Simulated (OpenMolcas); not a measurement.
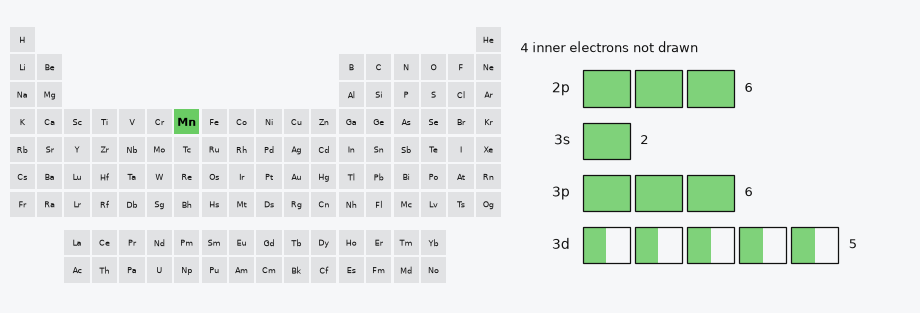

Left, the place of manganese in the periodic table; right, the outer shells of the leading configuration of the lowest level: a box for each of the 2l + 1 orbitals, shaded by the share of the shell that is filled, with the electron count at the right.

Mn²⁺: multiconfigurational calculation (part 1 of 2)

- system: Mn²⁺, among 5 point charges of −1 e at 1.83 Å, trigonal bipyramid (D3h), axial distortion 1.15, whose field is part of the energies.
- method: state-averaged CASSCF, active space 5 electrons in the shell 3d, basis ANO-RCC-VTZP, DKH2 scalar Hamiltonian, spin-orbit coupling by RASSI with atomic mean-field integrals (OpenMolcas)

### Input file
```
&GATEWAY
Coord
1

Mn 0.0 0.0 0.0
Basis=ANO-RCC-VTZP
Group=NoSym
NoMove
AngMom=0.0 0.0 0.0
AMFI
XField
5 Angstrom 0
1.830000 0.000000 0.000000 -1.000000
-0.915000 1.584826 0.000000 -1.000000
-0.915000 -1.584826 0.000000 -1.000000
0.000000 0.000000 2.104500 -1.000000
0.000000 0.000000 -2.104500 -1.000000
&SEWARD
&RASSCF
FileOrb=start.orb
Symmetry=1
Spin=6
nActEl=5 0 0
Inactive=9
Ras2=5
CIRoot=1 1 1
SDav=1
CIMx=300
Iter=120 100
PrWF=0.3
OrbListing=Nothing
MaxOrb=0
>>> COPY $Project.JobIph JOB001
&RASSCF
FileOrb=start.orb
Symmetry=1
Spin=4
nActEl=5 0 0
Inactive=9
Ras2=5
CIRoot=24 24 1
SDav=24
CIMx=300
Iter=120 100
PrWF=0.3
OrbListing=Nothing
MaxOrb=0
>>> COPY $Project.JobIph JOB002
&RASSCF
FileOrb=start.orb
Symmetry=1
Spin=2
nActEl=5 0 0
Inactive=9
Ras2=5
CIRoot=75 75 1
SDav=75
CIMx=300
Iter=120 100
PrWF=0.3
OrbListing=Nothing
MaxOrb=0
>>> COPY $Project.JobIph JOB003
&RASSI
NrOfJobIphs=3 1 24 75
1
1 2 3 4 5 6 7 8 9 10 11 12 13 14 15 16 17 18 19 20 21 22 23 24
1 2 3 4 5 6 7 8 9 10 11 12 13 14 15 16 17 18 19 20 21 22 23 24 25 26 27
28 29 30 31 32 33 34 35 36 37 38 39 40 41 42 43 44 45 46 47 48 49 50 51
52 53 54 55 56 57 58 59 60 61 62 63 64 65 66 67 68 69 70 71 72 73 74 75
IphNames
JOB001
JOB002
JOB003
EJob
SpinOrbit
DIPRint=1.0
SOCoupling=1000.0
Subsets=2
Property=9
'ANGMOM' 1 'ANGMOM' 2 'ANGMOM' 3 'MLTPL  1' 1 'MLTPL  1' 2 'MLTPL  1' 3
'AMFI' 1 'AMFI' 2 'AMFI' 3
SOProperty=3
'ANGMOM' 1 'ANGMOM' 2 'ANGMOM' 3
```

The file start.orb holds starting orbitals from an earlier step. A driver script formed the levels outside the program, from RASSI's spin-orbit matrix and the active-space energies, averaged over the components of each term or state.

Hardware: 1 CPU thread, shared host.

Command:
```bash
OMP_NUM_THREADS=1 MOLCAS_MEM=1689 MOLCAS_PROJECT=a pymolcas a.inp > a.log  # once for each step of the input, in one work folder
```

### Output (extracts)
```
--- SEWARD ---
Basis set label: MN.ANO-RCC...6S5P3D2F1G.

      Electronic valence basis set:
      ------------------
      Associated Effective Charge  25.000000 au
      Associated Actual Charge     25.000000 au
      Nuclear Model: Point charge

      Shell  nPrim  nBasis  Cartesian Spherical Contaminant
         s      21       6        X
         p      15       5        X
         d      10       3                 X
         f       6       2                 X
         g       4       1                 X
                  Relativistic Douglas-Kroll-Hess integrals:
                    - DKH order of Hamiltonian: 2
                    - DKH order of Properties : 0
                  Atomic mean-field integrals
--- RASSCF ---
Wave function specifications:
      -----------------------------

      Number of closed shell electrons          18
      Number of electrons in active shells       5
      Max number of holes in RAS1 space          0
      Max nr of electrons in RAS3 space          0
      Number of inactive orbitals                9
      Number of active orbitals                  5
      Number of secondary orbitals              45
      Spin quantum number                      2.5
      State symmetry                             1
Orbital specifications:
      -----------------------

      Symmetry species                           1
                                                 a
      Frozen orbitals                            0
      Inactive orbitals                          9
      Active orbitals                            5
      RAS1 orbitals                              0
      RAS2 orbitals                              5
      RAS3 orbitals                              0
      Secondary orbitals                        45
      Deleted orbitals                           0
      Number of basis functions                 59
      Number of CSFs                             1
      Number of root(s) required                 1
      Iter CI   SX   CI       RASSCF       Energy    max ROT     max BLB   max BLB  Level Ln srch  Step   QN
          iter iter root      energy       change     param      element    value   shift minimum  type update
 Nr of preliminary CI iterations:   1
      Total energies have been shifted. Add                -1000.00 au
        1   1   13    1  -159.32312396    0.00E+00  -8.46E-02   12  29 1  1.09E-01*  0.26   0.00    SX    NO
        2   1   13    1  -159.34851993   -2.54E-02* -2.19E-02    9  23 1  9.63E-02*  0.38   0.00    SX    NO
        3   1   13    1  -159.35267715   -4.16E-03*  1.26E-02    8  22 1 -4.05E-02*  0.32   0.00    SX    NO
        4   1   12    1  -159.35367468   -9.98E-04*  6.67E-03    9  23 1  2.43E-02*  0.35   0.00    SX    NO
        5   1   12    1  -159.35397031   -2.96E-04*  2.28E-03    8  22 1 -1.26E-02*  0.33   0.66    QN   YES
        6   1    9    1  -159.35408585   -1.16E-04* -4.16E-04   10  22 1  3.96E-04*  0.34   1.02    QN   YES
        7   1    8    1  -159.35408655   -7.06E-07* -2.57E-04   10  22 1  1.59E-04*  0.34   1.62    LS   YES
        8   1    7    1  -159.35408667   -1.21E-07* -2.96E-05    9  23 1  1.02E-04*  0.34   1.00    QN   YES
        9   1    5    1  -159.35408669   -1.33E-08*  4.92E-06   12  29 1 -8.75E-06   0.34   1.08    QN   YES
       10   1    5    1  -159.35408669   -2.68E-10   1.56E-06    7  21 1 -2.90E-06   0.34   1.27    QN   YES
      Convergence after 10 iterations
       11   1    5    1  -159.35408669   -2.48E-11   1.56E-06   13  30 1  3.65E-07   0.34   1.27    QN   YES
      Natural orbitals and occupation numbers for root  1
      sym 1:   1.000000   1.000000   1.000000   1.000000   1.000000
::    RASSCF root number  1 Total energy:  -1159.35408669
--- RASSCF ---
Wave function specifications:
      -----------------------------

      Number of closed shell electrons          18
      Number of electrons in active shells       5
      Max number of holes in RAS1 space          0
      Max nr of electrons in RAS3 space          0
      Number of inactive orbitals                9
      Number of active orbitals                  5
      Number of secondary orbitals              45
      Spin quantum number                      1.5
      State symmetry                             1
Orbital specifications:
      -----------------------

      Symmetry species                           1
                                                 a
      Frozen orbitals                            0
      Inactive orbitals                          9
      Active orbitals                            5
      RAS1 orbitals                              0
      RAS2 orbitals                              5
      RAS3 orbitals                              0
      Secondary orbitals                        45
      Deleted orbitals                           0
      Number of basis functions                 59
      Number of CSFs                            24
      Number of root(s) required                24
      Iter CI   SX   CI       RASSCF       Energy    max ROT     max BLB   max BLB  Level Ln srch  Step   QN
          iter iter root      energy       change     param      element    value   shift minimum  type update
 Nr of preliminary CI iterations:   1
      Total energies have been shifted. Add                -1000.00 au
        1   1   12    0  -159.16786758    0.00E+00   1.81E-02   14  31 1 -2.17E-02*  0.34   0.00    SX    NO
        2   1   12    0  -159.16935404   -1.49E-03*  2.62E-03    9  22 1 -2.26E-02*  0.31   0.00    SX    NO
        3   1   12    0  -159.16953505   -1.81E-04*  3.08E-03    7  23 1  6.96E-03*  0.32   0.00    SX    NO
        4   1   11    0  -159.16957905   -4.40E-05*  1.39E-03    9  22 1 -5.59E-03*  0.31   0.00    SX    NO
        5   1   10    0  -159.16959212   -1.31E-05* -5.64E-04    7  23 1  2.75E-03*  0.32   0.64    QN   YES
        6   1    7    0  -159.16959836   -6.24E-06* -6.44E-05    8  21 1 -6.05E-05   0.32   1.01    QN   YES
        7   1    7    0  -159.16959838   -1.87E-08* -4.06E-05    8  21 1 -2.58E-05   0.32   1.51    QN   YES
        8   1    5    0  -159.16959838   -2.82E-09  -3.00E-06    7  23 1  2.39E-06   0.32   1.03    QN   YES
      Convergence after  8 iterations
        9   1    5    0  -159.16959838   -3.55E-11  -3.00E-06    7  23 1  1.18E-06   0.32   1.03    QN   YES
      Natural orbitals and occupation numbers for root  1
      sym 1:   0.929629   1.587195   0.409796   1.070371   1.003009
      Natural orbitals and occupation numbers for root  2
      sym 1:   0.929629   1.070371   0.409796   1.587195   1.003009
      Natural orbitals and occupation numbers for root  3
      sym 1:   0.926888   1.073112   1.000000   1.073112   0.926888
::    RASSCF root number  1 Total energy:  -1159.21195198
::    RASSCF root number  2 Total energy:  -1159.21195198
::    RASSCF root number  3 Total energy:  -1159.20941597
::    RASSCF root number  4 Total energy:  -1159.20920501
::    RASSCF root number  5 Total energy:  -1159.20863877
::    RASSCF root number  6 Total energy:  -1159.20863877
::    RASSCF root number  7 Total energy:  -1159.20818214
::    RASSCF root number  8 Total energy:  -1159.20818214
::    RASSCF root number  9 Total energy:  -1159.20792923
::    RASSCF root number 10 Total energy:  -1159.18615882
::    RASSCF root number 11 Total energy:  -1159.18236494
::    RASSCF root number 12 Total energy:  -1159.18236494
::    RASSCF root number 13 Total energy:  -1159.17431174
::    RASSCF root number 14 Total energy:  -1159.17431174
::    RASSCF root number 15 Total energy:  -1159.17293358
::    RASSCF root number 16 Total energy:  -1159.17293358
::    RASSCF root number 17 Total energy:  -1159.17243098
::    RASSCF root number 18 Total energy:  -1159.11183735
::    RASSCF root number 19 Total energy:  -1159.11080703
::    RASSCF root number 20 Total energy:  -1159.11074780
::    RASSCF root number 21 Total energy:  -1159.10929533
::    RASSCF root number 22 Total energy:  -1159.10929533
::    RASSCF root number 23 Total energy:  -1159.10823600
::    RASSCF root number 24 Total energy:  -1159.10823600
--- RASSCF ---
Wave function specifications:
      -----------------------------

      Number of closed shell electrons          18
      Number of electrons in active shells       5
      Max number of holes in RAS1 space          0
      Max nr of electrons in RAS3 space          0
      Number of inactive orbitals                9
      Number of active orbitals                  5
      Number of secondary orbitals              45
      Spin quantum number                      0.5
      State symmetry                             1
Orbital specifications:
      -----------------------

      Symmetry species                           1
                                                 a
      Frozen orbitals                            0
      Inactive orbitals                          9
      Active orbitals                            5
      RAS1 orbitals                              0
      RAS2 orbitals                              5
      RAS3 orbitals                              0
      Secondary orbitals                        45
      Deleted orbitals                           0
      Number of basis functions                 59
      Number of CSFs                            75
      Number of root(s) required                75
      Iter CI   SX   CI       RASSCF       Energy    max ROT     max BLB   max BLB  Level Ln srch  Step   QN
          iter iter root      energy       change     param      element    value   shift minimum  type update
 Nr of preliminary CI iterations:   1
      Total energies have been shifted. Add                -1000.00 au
        1   1   12    0  -159.05996217    0.00E+00   1.12E-02   10  27 1 -1.31E-02*  0.31   0.00    SX    NO
        2   1   11    0  -159.06051629   -5.54E-04*  1.79E-03    9  22 1 -1.40E-02*  0.30   0.00    SX    NO
        3   1   11    0  -159.06058655   -7.03E-05*  2.06E-03    7  23 1  4.73E-03*  0.30   0.00    SX    NO
        4   1   11    0  -159.06060503   -1.85E-05* -9.98E-04    9  22 1 -3.77E-03*  0.30   0.00    SX    NO
        5   1   10    0  -159.06061103   -6.00E-06* -4.04E-04    7  23 1  1.98E-03*  0.30   0.63    QN   YES
        6   1    7    0  -159.06061424   -3.21E-06* -5.19E-05    8  21 1 -3.68E-05   0.30   1.01    QN   YES
        7   1    6    0  -159.06061425   -8.66E-09  -3.55E-05    8  21 1 -1.59E-05   0.30   1.58    QN   YES
      Convergence after  7 iterations
        8   1    6    0  -159.06061425   -1.56E-09  -3.55E-05    7  23 1  2.34E-06   0.30   1.58    QN   YES
      Natural orbitals and occupation numbers for root  1
      sym 1:   0.570919   1.343901   0.727720   1.342406   1.015054
      Natural orbitals and occupation numbers for root  2
      sym 1:   1.015053   1.342405   0.570918   1.343901   0.727723
      Natural orbitals and occupation numbers for root  3
      sym 1:   0.988649   1.207125   0.582374   1.215075   1.006778
::    RASSCF root number  1 Total energy:  -1159.15012749
::    RASSCF root number  2 Total energy:  -1159.15012749
::    RASSCF root number  3 Total energy:  -1159.14886865
::    RASSCF root number  4 Total energy:  -1159.14886865
::    RASSCF root number  5 Total energy:  -1159.14881397
::    RASSCF root number  6 Total energy:  -1159.14861135
::    RASSCF root number  7 Total energy:  -1159.14861135
::    RASSCF root number  8 Total energy:  -1159.14860520
::    RASSCF root number  9 Total energy:  -1159.14753902
::    RASSCF root number 10 Total energy:  -1159.14719190
::    RASSCF root number 11 Total energy:  -1159.14718903
::    RASSCF root number 12 Total energy:  -1159.14641191
::    RASSCF root number 13 Total energy:  -1159.14641191
::    RASSCF root number 14 Total energy:  -1159.12553997
::    RASSCF root number 15 Total energy:  -1159.12553997
::    RASSCF root number 16 Total energy:  -1159.12388645
::    RASSCF root number 17 Total energy:  -1159.12388644
::    RASSCF root number 18 Total energy:  -1159.11941790
::    RASSCF root number 19 Total energy:  -1159.11562707
::    RASSCF root number 20 Total energy:  -1159.11531487
::    RASSCF root number 21 Total energy:  -1159.11459287
::    RASSCF root number 22 Total energy:  -1159.11261209
::    RASSCF root number 23 Total energy:  -1159.11261209
::    RASSCF root number 24 Total energy:  -1159.11062658
::    RASSCF root number 25 Total energy:  -1159.11062658
::    RASSCF root number 26 Total energy:  -1159.10088304
::    RASSCF root number 27 Total energy:  -1159.10088304
::    RASSCF root number 28 Total energy:  -1159.10013269
::    RASSCF root number 29 Total energy:  -1159.10005264
::    RASSCF root number 30 Total energy:  -1159.09969690
```

(Continued in part 2.) Outcome of the run: converged.

Run time: the OpenMolcas run behind this took 40 s of wall time on one thread (processor not recorded).
